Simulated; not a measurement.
Run report: Mg$_{12}$CO$_{13}$, single-point calculation (part 1 of 2)

Mg$_{12}$CO$_{13}$ (slab, 26 atoms in the cell), computed with DFT, PBE, dispersion d3bj, plane waves, PAW, PAW set soft_1, no spin polarisation.

The structure derives from an entry of the Crystallography Open Database. Some settings of this run were made unusual or wrong on purpose. Figures and captions count atoms from 1; the log counts them from 0 in places.

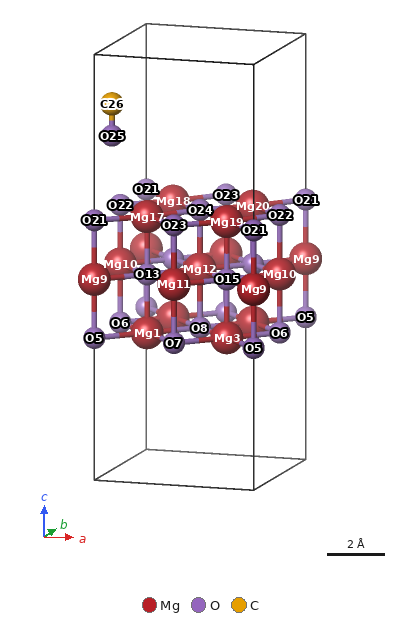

Figure 1. The structure as given in the input (ball-and-stick view of the cell of the calculation, with the vacuum cut short, seen slightly off an axis; atoms are numbered from 1 in the order of the input). An atom can appear more than once, as a periodic image.

Input file
```yaml
crystal:
  lattice:
    - [5.9515779672, 0.0, 0.0]
    - [0.0, 5.9515779672, 0.0]
    - [0.0, 0.0, 23.3087017638]
  atoms:
    - { symbol: Mg, position: [0.25, 0.25, 0.1716097293] }
    - { symbol: Mg, position: [0.25, 0.75, 0.1716097293] }
    - { symbol: Mg, position: [0.75, 0.25, 0.1716097293] }
    - { symbol: Mg, position: [0.75, 0.75, 0.1716097293] }
    - { symbol: O, position: [0.0, 0.0, 0.1716097293] }
    - { symbol: O, position: [0.0, 0.5, 0.1716097293] }
    - { symbol: O, position: [0.5, 0.0, 0.1716097293] }
    - { symbol: O, position: [0.5, 0.5, 0.1716097293] }
    - { symbol: Mg, position: [0.0, 0.0, 0.2626118288] }
    - { symbol: Mg, position: [0.0, 0.5, 0.2626118288] }
    - { symbol: Mg, position: [0.5, 0.0, 0.2626118288] }
    - { symbol: Mg, position: [0.5, 0.5, 0.2626118288] }
    - { symbol: O, position: [0.25, 0.25, 0.2621885479] }
    - { symbol: O, position: [0.25, 0.75, 0.2621885479] }
    - { symbol: O, position: [0.75, 0.25, 0.2621885479] }
    - { symbol: O, position: [0.75, 0.75, 0.2621885479] }
    - { symbol: Mg, position: [0.25, 0.25, 0.3520830093] }
    - { symbol: Mg, position: [0.25, 0.75, 0.3520830093] }
    - { symbol: Mg, position: [0.75, 0.25, 0.3520830093] }
    - { symbol: Mg, position: [0.75, 0.75, 0.3520830093] }
    - { symbol: O, position: [0.0, 0.0, 0.3543183935] }
    - { symbol: O, position: [0.0, 0.5, 0.3543183935] }
    - { symbol: O, position: [0.5, 0.0, 0.3543183935] }
    - { symbol: O, position: [0.5, 0.5, 0.3543183935] }
    - { symbol: O, position: [0.0833333333, 0.0833333333, 0.4830256905] }
    - { symbol: C, position: [0.0833333333, 0.0833333333, 0.5323634877] }
basis:
  ecutwfc: 420
kpoints:
  mp_grid: { grid: [5, 4, 2] }
hamiltonian:
  xc: pbe
  pseudopotentials: { kind: paw, paw: { folder: soft_1 } }
  dispersion: d3bj
scf:
  occupations: { method: gaussian, width: 0.05 }
  max_iter: 75
output:
  forces: true
  eigenvalues: true
efield:
  axis: 3
  dipole_correction: true
  ramp_width: 0.04
```

Run as:
```bash
dft run input.yaml --threads 4 --pin off --max-ram 12288MiB --backend cpu --events-out ev --progress --plain --runs-dir out
```

Output
```
Warning: crystal.symmetry: narrowed to the stabiliser of the k-point mesh — unitary ops 2 → 1; excluded 1 operation that carries a point of the 5×4×2 mesh (shift [0, 0, 0]) off the mesh (the run samples exactly the mesh kpoints.mp_grid names, as under crystal.symmetry.detect: false, and its converged state has the mesh's symmetry, not the crystal's; ε∞, the Born charges and the force constants of a linear response (`dielectric:` by the response, `phonons.method: dfpt`) are averaged over those of the crystal's operations that the state keeps within a tolerance, where `mesh_tensors`, `unaveraged_element` or `gamma_mean_max_change_ev_ang2` stands beside them; a row that `dielectric.field_direction` solves alone is averaged likewise, with nothing beside; a Γ-centred mesh of equal divisions is mapped onto itself by every operation and keeps the whole group, as does a half-shifted one under kpoints.further_shifts: images)
Engine: dft, x86_64-unknown-linux-gnu
Pseudopotentials: kind: paw
Pseudopotential: Mg, paw, valence charge 10, recommended cutoff 420 eV (normal), [file]
Pseudopotential: O, paw, valence charge 6, recommended cutoff 420 eV (normal), [file]
Pseudopotential: C, paw, valence charge 4, recommended cutoff 420 eV (normal), [file]
Functional definition: PBE
  parameter kappa = 0.804
  parameter beta = 0.06672455060314922
  exchange = pbe_x(kappa = kappa, mu = beta*pi^2/3)
  correlation = pbe_c(beta = beta)
Crystal: 26 atoms, lattice volume = 825.624 Å³
Basis set: ecut = 420 eV, 16045 PW (Γ), exchange–correlation on 80×80×320 points (8 copies of the dense FFT grid, shifted against one another)
Bands: 127, of which v1, the nominal top of the filled ones, is band 101 counted from 1 (100 counted from 0)
Symmetry: 1 space group operations
k-points: 22 of 40 (time reversal used)
Non-local potential: Mg, projectors of the file, l = 0: 3, l = 1: 2, l = 2: 1
Non-local potential: O, projectors of the file, l = 0: 2, l = 1: 2, l = 2: 1
Non-local potential: C, projectors of the file, l = 0: 2, l = 1: 2, l = 2: 1
PAW form: soft (Blöchl's): semilocal exchange-correlation on the pseudo side does not see the compensation charge
PAW one-centre angular grid: Mg, 110 points (default); XC on 64 Gauss nodes
PAW one-centre angular grid: O, 110 points (default); XC on 64 Gauss nodes
PAW one-centre angular grid: C, 110 points (default); XC on 64 Gauss nodes
Initial wavefunctions: pseudopotential atomic-orbital guess
Functional: x = pbe(κ = 0.804, μ = 0.2195149727645171), c = pbe(β = 0.06672455060314922)
SCF iter   1: F=—  HF=-30772.302774 eV  |F-HF|=—  |Δ(HF+E_count)|=         —  Δρ=9.38e-2  dr2=8.30e1  ethr=3.10e-3  p=0.000 e·Å  D=6.62e-6 V/Å  ΔV_dip=-0.00 eV  dr2_dipole=1.56e-3  V_vac-E_F(+/−)=8.27/8.27 eV  ⟨swp⟩=9.2  Hψ=13777  notcnv=0  defer=181
efield: sawtooth ramp at fractional position 0.8320 (placed from the atoms, in the widest stretch of the axis that holds none; the zero of the levels goes with the place), width 0.0400; the density the first Hamiltonian is built on has a dipole p = 0.000 e·Å; the dipole correction subtracts the counter field D = 6.62e-6 V/Å, which shifts the + side's vacuum level by -0.00 eV against the − side's; the planar-averaged density in the ramp window peaks in size at 1.4e-5 e/Å³
preconditioner: auto → Resta (q_TF=auto, 2.158 Å⁻¹)  ε∞=1.7  [insulator: Δε(μ)=4.789 eV  Ē_g=16.179 eV  σ=0.050 eV  W_gap=1.00  n_scr=124 (ndim 8)  ℏωp=13.3 eV  f_vac=0.605  D(μ)=0.00/eV (n_scr^D=0)  ε∞_Penn≈1.7  vacuum switching on, ρ_ref=1.9e-2 e/Å³]
SCF iter   2: F=—  HF=-30749.596892 eV  |F-HF|=—  |Δ(HF+E_count)|=    2.27e1  Δρ=4.91e-2  dr2=9.30e0  ethr=3.10e-3  p=-0.035 e·Å  D=-7.72e-3 V/Å  ΔV_dip=0.18 eV  dr2_dipole=4.75e-3  V_vac-E_F(+/−)=4.21/4.03 eV  ⟨swp⟩=3.9  Hψ=5607  notcnv=0  defer=456
SCF iter   3: F=—  HF=-30747.547245 eV  |F-HF|=—  |Δ(HF+E_count)|=    2.05e0  Δρ=1.52e-2  dr2=1.61e0  ethr=3.10e-3  p=-0.119 e·Å  D=-2.61e-2 V/Å  ΔV_dip=0.61 eV  dr2_dipole=9.15e-4  V_vac-E_F(+/−)=4.82/4.21 eV  ⟨swp⟩=2.0  Hψ=4514  notcnv=0  defer=458
SCF iter   4: F=—  HF=-30747.642851 eV  |F-HF|=—  |Δ(HF+E_count)|=   9.56e-2  Δρ=1.53e-2  dr2=1.87e0  ethr=7.97e-4  p=-0.014 e·Å  D=-3.08e-3 V/Å  ΔV_dip=0.07 eV  dr2_dipole=2.00e-2  V_vac-E_F(+/−)=3.68/3.60 eV  ⟨swp⟩=3.2  Hψ=5096  notcnv=0  defer=446
SCF iter   5: F=—  HF=-30747.302721 eV  |F-HF|=—  |Δ(HF+E_count)|=   3.40e-1  Δρ=2.01e-3  dr2=3.61e-2  ethr=7.97e-4  p=-0.123 e·Å  D=-2.69e-2 V/Å  ΔV_dip=0.63 eV  dr2_dipole=1.92e-4  V_vac-E_F(+/−)=3.91/3.28 eV  ⟨swp⟩=3.0  Hψ=4343  notcnv=0  defer=449
SCF iter   6: F=—  HF=-30747.299365 eV  |F-HF|=—  |Δ(HF+E_count)|=   3.36e-3  Δρ=1.17e-3  dr2=8.72e-3  ethr=1.79e-5  p=-0.105 e·Å  D=-2.31e-2 V/Å  ΔV_dip=0.54 eV  dr2_dipole=3.76e-5  V_vac-E_F(+/−)=3.96/3.43 eV  ⟨swp⟩=2.1  Hψ=3879  notcnv=0  defer=453
SCF iter   7: F=—  HF=-30747.299174 eV  |F-HF|=—  |Δ(HF+E_count)|=   1.92e-4  Δρ=3.38e-4  dr2=1.22e-3  ethr=4.32e-6  p=-0.107 e·Å  D=-2.35e-2 V/Å  ΔV_dip=0.55 eV  dr2_dipole=4.48e-6  V_vac-E_F(+/−)=3.97/3.42 eV  ⟨swp⟩=2.0  Hψ=3506  notcnv=0  defer=453
SCF iter   8: F=—  HF=-30747.299345 eV  |F-HF|=—  |Δ(HF+E_count)|=   1.71e-4  Δρ=1.37e-4  dr2=9.83e-5  ethr=6.05e-7  p=-0.109 e·Å  D=-2.39e-2 V/Å  ΔV_dip=0.56 eV  dr2_dipole=3.76e-7  V_vac-E_F(+/−)=3.95/3.39 eV  ⟨swp⟩=2.0  Hψ=3418  notcnv=0  defer=453
SCF iter   9: F=—  HF=-30747.299493 eV  |F-HF|=—  |Δ(HF+E_count)|=   1.48e-4  Δρ=2.69e-5  dr2=3.51e-6  ethr=4.87e-8  p=-0.108 e·Å  D=-2.37e-2 V/Å  ΔV_dip=0.55 eV  dr2_dipole=2.42e-8  V_vac-E_F(+/−)=3.95/3.40 eV  ⟨swp⟩=2.5  Hψ=4976  notcnv=0  defer=449
SCF iter  10: F=—  HF=-30747.299495 eV  |F-HF|=—  |Δ(HF+E_count)|=   2.32e-6  Δρ=1.03e-5  dr2=6.86e-7  ethr=1.74e-9  p=-0.108 e·Å  D=-2.38e-2 V/Å  ΔV_dip=0.55 eV  dr2_dipole=6.37e-9  V_vac-E_F(+/−)=3.95/3.40 eV  ⟨swp⟩=3.1  Hψ=3816  notcnv=0  defer=449
SCF iter  11: F=-30747.299495 eV  HF=-30747.299495 eV  |F-HF|=4.80e-9  |Δ(HF+E_count)|=   5.61e-9  Δρ=3.29e-6  dr2=6.45e-8  ethr=4.95e-11  p=-0.108 e·Å  D=-2.38e-2 V/Å  ΔV_dip=0.55 eV  dr2_dipole=1.01e-9  V_vac-E_F(+/−)=3.95/3.40 eV  ⟨swp⟩=21.0  Hψ=20706  notcnv=0
SCF 1 converged in 11 iterations: F = -30747.299495 eV  dr2 = 6.45e-8
  greatest PAW one-centre occupation: 1.000 electrons in one spin orbital (limit 2), on the Mg atom at site 8 (counted from 0), in its partial waves of l = 0
```

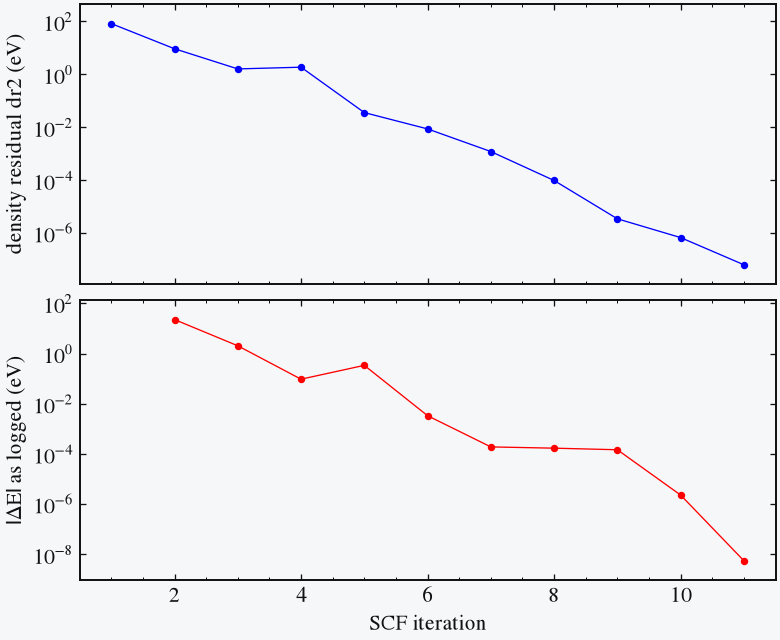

Figure 2. Convergence of the self-consistent field: density residual dr2 and size of the energy change against the SCF iteration. The residual falls almost steadily, with no more than small rises.

```
SCF converged after 11 iterations
Free energy (F): -30747.299495 eV
Harris-Foulkes:  -30747.299495 eV  (|F-HF|=4.80e-9)
Internal energy: -30747.299495 eV  (E = F + TS)
E sigma→0 (E₀):  -30747.299495 eV
Fermi energy:    0.155128 eV
Dipole field:    D = -0.023731 V/Å  (p = -0.108277 e·Å, saw-weighted, corrected)
Work function:   Φ+ = 3.9500 eV   Φ− = 3.3968 eV
Levels:          The Fermi level and band energies are counted from a zero that moves with the ramp; work functions are not
--- Per-component energies (eV) ---
  E_band       = -5425.763414
  E_kinetic    = 3143.028240
  E_local      = -220082.703518  (includes V_loc(G=0)·N_el)
  E_nonlocal   = 3041.272899
  E_hartree    = 105621.679211
  E_xc         = -1312.923395
  E_vxc        = -1677.917788  (∫ρ·V_xc dr)
  E_paw        = -5822.994762  (= ΣΔE_a)
  E_vpaw       = -1084.128867  (= ΣTr[D̂ρ^β])
  E_aug_tail   = 0.009067  (compensation charges beyond the density's cutoff)
  E_efield     = 0.001285  (sawtooth field / dipole correction)
  E_vefield    = -8.685381  (∫n·V_field dr)
  E_ewald      = 84670.182580
  E_disp       = -4.851102  (pairwise vdW)
  E_smearing   = -0.000000  (= −TS)
  E_closure    = 0.000000  (closes the sum)
  Σ components = -30747.299495   (vs F -30747.299495, Δ=0.00e0)
```

Timing: one of the runs behind this, the PBE+D3(BJ) single point (26 atoms in its input), took 37 s of wall time on 4 threads of Arm Neoverse V2, with a peak memory of 2.3 GiB. The host was shared with other jobs. The program was a development build.
